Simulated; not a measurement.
# GaAsH₃ (doublet): trial inputs and their diagnosis

2 inputs are run for GaAsH₃ (doublet) as typed; the log has to tell whether the result can be used and what must change.

Program: an electronic-structure code, Gaussian basis. Level of theory: the settings change from run to run. These are calculated values, not measurements.

28 further runs of the same task are left out: 14 that didn't finish, 14 set aside as unsound or not needed.

## Step 1: What is computed

The geometry is a PBE0/def2-TZVP stationary point (not a proven minimum). No spin-orbit coupling is included. The filled d shell of Ga, As may be among the frozen orbitals whatever the setting's name suggests; the logs give the count.

5 atoms, charge 0, spin multiplicity 2.

Atoms are counted from 1 here; the program's logs count them from 0.

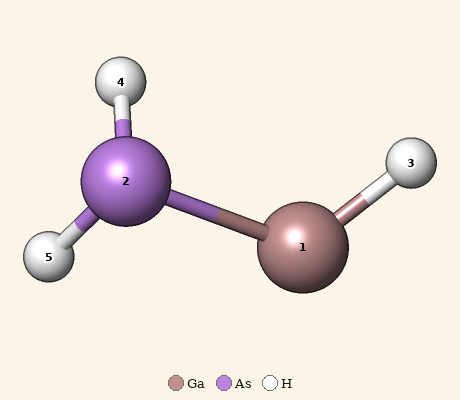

The structure; gallium pink, arsenic purple, hydrogen white; atoms are numbered from 1 in the order of the file.

## Step 2: Attempt 1

File in.yaml:

```yaml
crystal:
  periodic: [false, false, false]
  atoms:
    - {symbol: Ga, position_ang: [0.043743, -0.037708, -0.881813]}
    - {symbol: As, position_ang: [0.043743, -0.037708, -1.181813]}
    - {symbol: H, position_ang: [0.059295, -1.346619, 2.057531]}
    - {symbol: H, position_ang: [-1.267104, -0.818597, -1.161064]}
    - {symbol: H, position_ang: [-0.665593, 1.296400, -1.351122]}
basis:
  gaussian: {orbitals: def2-mTZVP}
magnetization: {spin_polarized: true, initial_magnetization: 1}
correlation: {method: ccsd, electrons: outside_noble_gas}
scf: {lower_state_search: full}
output: {forces: true}
```

Started as:

```sh
dft run in.yaml --threads 1 --pin off --events-out ev --progress --plain --max-ram 2393MiB
```

Output:

```text
Functional definition: HF
  name "HF"
  cite "Fock, Z. Phys. 61, 126 (1930) doi:10.1007/BF01340294"
  parent pbe
  exchange = exact_x
  correlation = 0
844 factors; integrals over basis functions are off by at most 4.5e-4 eV
mean field evaluation 1: about -105479.4117 eV, gradient 1.5e2 eV
mean field evaluation 2: about -105480.1034 eV, gradient 1.5e2 eV
mean field evaluation 4: about -105512.4888 eV, gradient 3.3e1 eV
mean field evaluation 8: about -105522.8637 eV, gradient 8.3e-1 eV
mean field evaluation 16: about -105522.9205 eV, gradient 1.8e0 eV
mean field evaluation 32: about -105522.1324 eV, gradient 2.6e-1 eV
mean field evaluation 64: about -105522.9393 eV, gradient 7.0e-1 eV
mean field evaluation 96: about -105514.4292 eV, gradient 2.4e1 eV
mean field evaluation 128: about -105517.5449 eV, gradient 4.2e1 eV
mean field evaluation 160: about -105520.9895 eV, gradient 4.5e-1 eV
mean field evaluation 192: about -105522.9817 eV, gradient 1.4e-1 eV
mean field evaluation 224: about -105519.1865 eV, gradient 9.4e0 eV
mean field evaluation 256: about -105522.9769 eV, gradient 2.1e-1 eV
mean field evaluation 288: about -105521.1531 eV, gradient 7.5e-1 eV
mean field evaluation 320: about -105521.0343 eV, gradient 5.8e-3 eV
Error: SIGTERM received: run cancelled behind 324 evaluations of the mean field
```

Run time: 79 s. Hardware: 1 thread of Intel Xeon at 2.50GHz, shared host.

Diagnosis: The run was cut at its time limit. One atom lies on top of another. The shortest distance is 0.30 Å, against 1.52 Å in the geometry of step 1. Cure: restore its position.

## Step 3: Attempt 2

File in.yaml:

```yaml
crystal:
  periodic: [false, false, false]
  atoms:
    - {symbol: Ga, position_ang: [-0.019922, 0.053079, 1.276503]}
    - {symbol: As, position_ang: [0.043743, -0.037708, -1.181813]}
    - {symbol: H, position_ang: [0.059295, -1.346619, 2.057531]}
    - {symbol: H, position_ang: [-1.267104, -0.818597, -1.161064]}
    - {symbol: H, position_ang: [-0.665593, 1.296400, -1.351122]}
basis:
  gaussian: {orbitals: cc-pVDZ}
magnetization: {spin_polarized: false, initial_magnetization: 5}
correlation: {method: ccsd_t, electrons: outside_noble_gas}
scf: {lower_state_search: light}
```

Launched as before.

Output, cut to the lines that bear on the results:

```text
Functional definition: HF
  name "HF"
  cite "Fock, Z. Phys. 61, 126 (1930) doi:10.1007/BF01340294"
  parent pbe
[...]
778 factors; integrals over basis functions are off by at most 1.1e-3 eV
[...]
mean field -113165.68208948 eV, -4158.7621103340 hartree, gradient 1.7e-6 eV, S^2 8.750000; 8 other end points of the search recorded, 0 dependent functions left out
[...]
determinant -113165.68208948 eV, -4158.7621103340 hartree, with singles and doubles -113170.52192443 eV, -4158.9399709878 hartree
determinant -113165.04465999 eV, -4158.7386852323 hartree, with singles and doubles -113169.58436576 eV, -4158.9055163424 hartree
determinant -113165.03824882 eV, -4158.7384496263 hartree, with singles and doubles -113169.77441727 eV, -4158.9125006063 hartree
determinant -113164.50058736 eV, -4158.7186909322 hartree, with singles and doubles -113169.22974518 eV, -4158.8924842763 hartree
28 core orbitals not correlated: weight in the atoms' cores, before any rotation towards them, 0.996 or more for the frozen orbitals, at most 0.003 for the correlated occupied ones
reference -113165.68208948 eV, -4158.7621103340 hartree; 8, 3 occupied and 33, 38 virtual orbitals, 778 factors
second order -3.64383351 eV of doubles, -0.12121422 eV of singles
cycle   1  -4.84066789 eV  change   -8.3e-4 eV  update   6.6e-3
[...]
cycle  13  -4.85581544 eV  change   -3.7e-7 eV  update   7.4e-6
perturbative correction -0.16305213 eV, -0.0059920551 hartree
Total energy: -113170.70095704 eV, -4158.9465503151 hartree
```

Run time: 75 s. Hardware: 1 thread of Intel Xeon at 2.50GHz, shared host.

What is wrong: The run converged, which proves nothing about the input. Far too many unpaired electrons are asked for. Its energy belongs to the state of multiplicity 6, not to the doublet that was meant. Fix: set initial_magnetization to that of the wanted state.

## Step 4: How the runs ended

| attempt | level | ended | cause | time |
| --- | --- | --- | --- | --- |
| 1 | CCSD on UHF/def2-mTZVP | cut at its time limit | one atom lies on top of another | 79 s |
| 2 | CCSD(T) on ROHF/cc-pVDZ | converged | far too many unpaired electrons are asked for | 75 s |

1 cut at its time limit, 1 converged. The input that converges on a wrong geometry or spin is the dangerous one: no error points at it, so geometry and ⟨S²⟩ have to be checked.
